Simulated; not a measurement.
## PNO: single-point calculation

The run: single-point calculation of PNO (I2₁2₁2₁, 6 atoms in the cell). Method and program: DFT, r2SCAN, plane waves, PAW, no spin polarisation.

The structure derives from a Materials Project entry. The geometry comes from this level: r2SCAN. It belongs to a series of runs on one base structure; here: volume -6%. Figures and captions count atoms from 1; the log counts them from 0 in places.

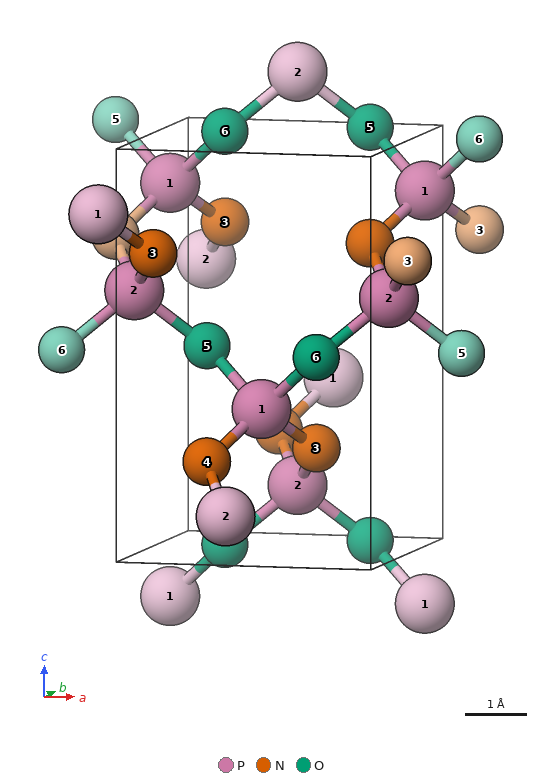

Fig. 1: The structure (ball-and-stick view of the cell 2 times as large as that of the calculation, set on its symmetry axes, seen slightly off an axis; neighbours outside the cell are drawn fainter; atoms are numbered from 1 in the order of the input). An atom can appear more than once, as a periodic image. Near neighbours in the periodic cell (some may lie outside the picture): P has 2 N at 1.53 Å and 2 O at 1.56 Å; N has 2 P at 1.53 Å; O has 2 P at 1.56 Å.

### Results in brief

- outcome: converged
- space group (tolerance 0.01 Å): I2₁2₁2₁ (24)
- electrons treated: 32
- free energy: −3427.4234 eV
- Fermi energy: 4.871 eV
- gap on the k-point mesh: 6.02 eV
- pressure: 15.03 GPa
- largest force (length of the vector): 1.160 eV/Å
- hardware: 2 threads of AMD EPYC (Zen 5), 32 GiB of memory available, shared host
- wall time: 3.8 s (CPU time 7.3 s)
- peak memory: 0.56 GiB

### Remarks

The cell is under a pressure of 15.0 GPa at this level, so it is not at its equilibrium volume.

### Input
```yaml
crystal:
  lattice:
    - [-2.1774694197, 2.3373622416, 3.4405216837]
    - [2.1774694197, -2.3373622416, 3.4405216837]
    - [2.1774694197, 2.3373622416, -3.4405216837]
  atoms:
    - { symbol: P, position: [0.6109397544, 0.8609397544, 0.75] }
    - { symbol: P, position: [0.8890602456, 0.6390602456, 0.25] }
    - { symbol: "N", position: [0.75, 0.8945800936, 0.1445800936] }
    - { symbol: "N", position: [0.25, 0.6054199064, 0.3554199064] }
    - { symbol: O, position: [0.8753739784, 0.75, 0.6253739784] }
    - { symbol: O, position: [0.6246260216, 0.25, 0.8746260216] }
kpoints:
  mp_grid: { grid: [6, 6, 6] }
hamiltonian:
  xc: r2scan
scf:
  occupations: { method: fixed }
  n_extra_bands: 5
output:
  forces: true
  stress: true
  eigenvalues: true
```

Command:
```bash
dft run input.yaml --threads 2 --pin off --max-ram 3686MiB --backend cpu --events-out ev --progress --plain --runs-dir out
```

### What the program printed
```
scf.n_extra_bands = 5 over 16 filled bands (N_el = 32.0): the run solves 21 bands
Engine: dft, x86_64-unknown-linux-gnu
Pseudopotentials: kind: paw
Pseudopotential: P, paw, valence charge 5, recommended cutoff 500 eV (meta_gga), P.paw
Pseudopotential: N, paw, valence charge 5, recommended cutoff 500 eV (meta_gga), N.paw
Pseudopotential: O, paw, valence charge 6, recommended cutoff 500 eV (meta_gga), O.paw
Functional definition: r2SCAN
  parameter k0 = 0.174
  parameter k1 = 0.065
  parameter a1 = 4.9479
  exchange = r2scan_x(k0 = k0, k1 = k1, a1 = a1)
  correlation = r2scan_c
Crystal: 6 atoms, lattice volume = 70.043 Å³
Basis set: ecut = 500 eV, 1783 PW (Γ), exchange–correlation on 144×144×144 points (64 copies of the dense FFT grid, shifted against one another)
Bands: 21, of which v1, the nominal top of the filled ones, is band 16 counted from 1 (15 counted from 0)
Symmetry: 4 space group operations
Space group: I212121 (ITA 24), of the structure as read, at distance tolerance 4.1e-5 Å
k-points: 46 of 216 (time reversal used)
Non-local potential: P, projectors of the file, l = 0: 2, l = 1: 2, l = 2: 2
Non-local potential: N, projectors of the file, l = 0: 2, l = 1: 2, l = 2: 1
Non-local potential: O, projectors of the file, l = 0: 2, l = 1: 2, l = 2: 1
PAW form: soft (Blöchl's): semilocal exchange-correlation on the pseudo side does not see the compensation charge
PAW frozen core: P, regenerated for the run's functional (the file was generated under x = pbe(κ = 0.804, μ = 0.2195149727645171), c = pbe(β = 0.06672455060314922))
PAW frozen core: N, regenerated for the run's functional (the file was generated under x = pbe(κ = 0.804, μ = 0.2195149727645171), c = pbe(β = 0.06672455060314922))
PAW frozen core: O, regenerated for the run's functional (the file was generated under x = pbe(κ = 0.804, μ = 0.2195149727645171), c = pbe(β = 0.06672455060314922))
PAW one-centre angular grid: P, 302 points (default); XC on 160 Gauss nodes
PAW one-centre angular grid: N, 302 points (default); XC on 160 Gauss nodes
PAW one-centre angular grid: O, 302 points (default); XC on 160 Gauss nodes
Initial density: superposition of atomic densities (neutral atoms: chi_scale 0, normalization atom), corrected by the library's trained network
Initial wavefunctions: pseudopotential atomic-orbital guess
Functional: x = r2scan, c = r2scan; τ floored in thin density (d = 2e-4 eV/Å³)
SCF iter   1: F=—  HF=-3427.268904 eV  |F-HF|=—  |Δ(HF+E_count)|=         —  Δρ=8.74e-3  dr2=4.54e-2  dr2_τ=9.06e-1  ethr=1.77e-3  ⟨swp⟩=6.0  Hψ=5170  notcnv=0  defer=133
preconditioner: auto → none  [insulator: Δε(μ)=6.021 eV  Ē_g=17.650 eV  n_scr=14 (ndim 8)  ℏωp=25.1 eV  f_vac=0.117  ε∞_Penn≈3.0]
SCF iter   2: F=—  HF=-3427.423042 eV  |F-HF|=—  |Δ(HF+E_count)|=   1.54e-1  Δρ=5.28e-3  dr2=7.39e-3  dr2_τ=1.10e-3  ethr=1.42e-4  ⟨swp⟩=3.1  Hψ=2331  notcnv=0  defer=137
SCF iter   3: F=—  HF=-3427.423381 eV  |F-HF|=—  |Δ(HF+E_count)|=   3.40e-4  Δρ=1.44e-3  dr2=7.69e-4  dr2_τ=1.65e-4  ethr=2.31e-5  ⟨swp⟩=3.5  Hψ=1958  notcnv=0  defer=138
SCF iter   4: F=—  HF=-3427.423393 eV  |F-HF|=—  |Δ(HF+E_count)|=   1.13e-5  Δρ=5.16e-4  dr2=1.22e-4  dr2_τ=2.11e-5  ethr=2.40e-6  ⟨swp⟩=2.7  Hψ=1791  notcnv=0  defer=138
SCF iter   5: F=—  HF=-3427.423363 eV  |F-HF|=—  |Δ(HF+E_count)|=   3.00e-5  Δρ=1.52e-4  dr2=7.92e-6  dr2_τ=1.98e-6  ethr=3.80e-7  ⟨swp⟩=2.7  Hψ=1756  notcnv=0  defer=136
SCF iter   6: F=—  HF=-3427.423367 eV  |F-HF|=—  |Δ(HF+E_count)|=   4.18e-6  Δρ=5.02e-5  dr2=7.39e-7  dr2_τ=1.14e-7  ethr=2.47e-8  ⟨swp⟩=2.7  Hψ=1677  notcnv=0  defer=134
SCF iter   7: F=-3427.423368 eV  HF=-3427.423368 eV  |F-HF|=3.24e-8  |Δ(HF+E_count)|=   5.63e-7  Δρ=1.10e-5  dr2=2.02e-8  dr2_τ=3.61e-9  ethr=3.13e-10  ⟨swp⟩=16.3  Hψ=6859  notcnv=0
SCF 1 converged in 7 iterations: F = -3427.423368 eV  dr2 = 2.02e-8
  greatest PAW one-centre occupation: 0.876 electrons in one spin orbital (limit 2), on the O atom at site 5 (counted from 0), in its partial waves of l = 0
```

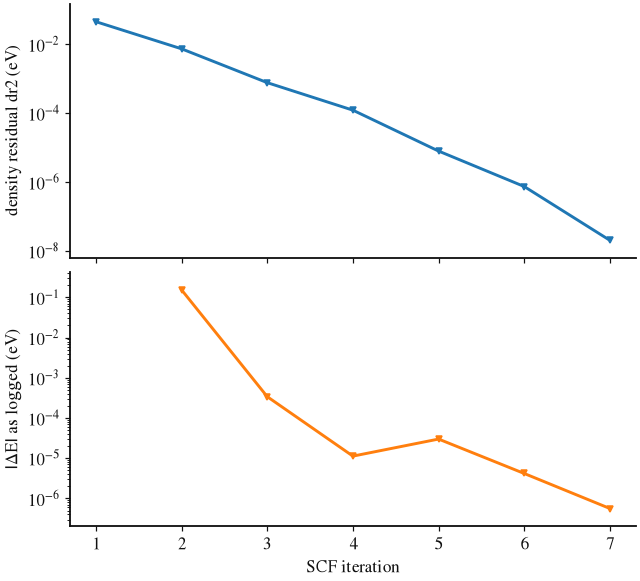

Fig. 2: Convergence of the self-consistent field: density residual dr2 and size of the energy change against the SCF iteration. The residual falls at every step.

```
SCF converged after 7 iterations
Free energy (F): -3427.423368 eV
Harris-Foulkes:  -3427.423368 eV  (|F-HF|=3.24e-8)
Internal energy: -3427.423368 eV  (E = F + TS)
E sigma→0 (E₀):  -3427.423368 eV
Fermi energy:    4.870827 eV
--- Per-component energies (eV) ---
  E_band       = -134.147683
  E_kinetic    = 797.320675
  E_local      = -1823.109593  (includes V_loc(G=0)·N_el)
  E_nonlocal   = 247.639576
  E_hartree    = 635.476454
  E_xc         = -390.569626
  E_vxc        = -523.993886  (∫ρ·V_xc dr)
  E_paw        = -1733.669845  (= ΣΔE_a)
  E_vpaw       = -134.548223  (= ΣTr[D̂ρ^β])
  E_aug_tail   = 0.002251  (compensation charges beyond the density's cutoff)
  E_vtau       = 31.589797  (kinetic-family band-sum trace: ∫τ·v_τ [+ j·A + Jᵃ·Aᵃ] dr)
  E_ewald      = -1160.208564
  E_core_change = -0.304695  (= ΣΔE_core)
  E_smearing   = -0.000000  (= −TS)
  E_closure    = -0.000000  (closes the sum)
  Σ components = -3427.423368   (vs F -3427.423368, Δ=0.00e0)
--- Forces (eV/Å), atoms counted from 1 ---
  atom   1  P      0.00000000     0.00000000     0.19705213
  atom   2  P     -0.00000000    -0.00000000    -0.19705213
  atom   3  N      1.15964275    -0.00000000     0.00000000
  atom   4  N     -1.15964275     0.00000000     0.00000000
  atom   5  O     -0.00000000     0.86274102     0.00000000
  atom   6  O      0.00000000    -0.86274102     0.00000000
  max |Σ_I F_I| component: 2.52e-16 eV/Å
--- Stress (GPa, compression-positive) ---
       13.259686      -0.000000      -0.000000
       -0.000000      17.112303      -0.000000
       -0.000000      -0.000000      14.718369
  P = ⅓ Tr σ = 15.0301 GPa (150.301 kbar)
--- Band table (eV; the first three rows and the last of 46) ---
  k-point 0: bands = ["-19.2779", "-16.8171", "-12.7104", "-11.1615", "-9.6536", "-5.0185", "-3.7347", "-3.6683", "-0.6723", "0.0843", "1.3101", "1.5210", "2.6424", "2.8399", "3.6110", "4.3954", "10.8916", "11.5906", "13.3340", "14.5771", "14.5954"]
  k-point 1: bands = ["-19.1345", "-17.0123", "-12.7286", "-11.6461", "-8.9392", "-5.1007", "-3.7976", "-3.3578", "-0.7675", "0.1489", "1.1455", "1.2678", "2.6497", "2.8586", "3.5493", "4.3308", "11.3544", "12.2415", "12.8424", "14.3176", "14.4383"]
  k-point 2: bands = ["-18.7315", "-17.5143", "-12.7638", "-12.2141", "-7.7199", "-5.5619", "-3.4717", "-3.0145", "-0.8841", "0.0997", "0.4790", "1.0551", "2.4798", "3.0544", "3.6265", "4.2668", "11.7874", "12.7038", "13.4046", "14.4407", "14.7299"]
  k-point 45: bands = ["-18.9051", "-16.8851", "-14.4176", "-11.3546", "-6.3044", "-5.4819", "-4.4500", "-2.3747", "-0.7959", "-0.0178", "0.1825", "1.2848", "1.8434", "2.1626", "2.7811", "4.8708", "12.4936", "12.8659", "13.9341", "14.6881", "15.1309"]
```

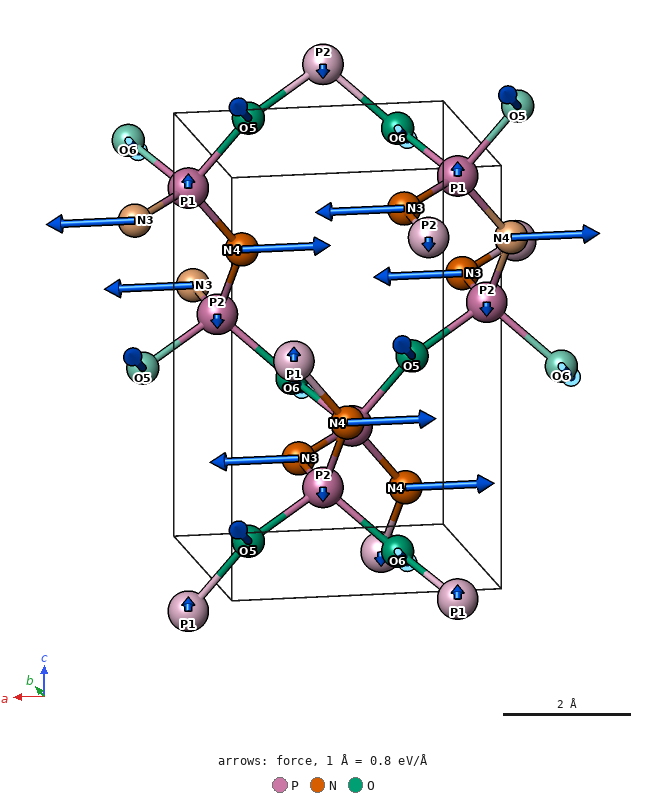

Fig. 3: Forces on the atoms as blue arrows (ball-and-stick view of the cell 2 times as large as that of the calculation, set on its symmetry axes, seen at an oblique angle; neighbours outside the cell are drawn fainter; atoms are numbered from 1 in the order of the input). The largest act on N3, N4 (1.16 eV/Å); O5, O6 (0.86 eV/Å). The geometry is not a stationary point of this energy.
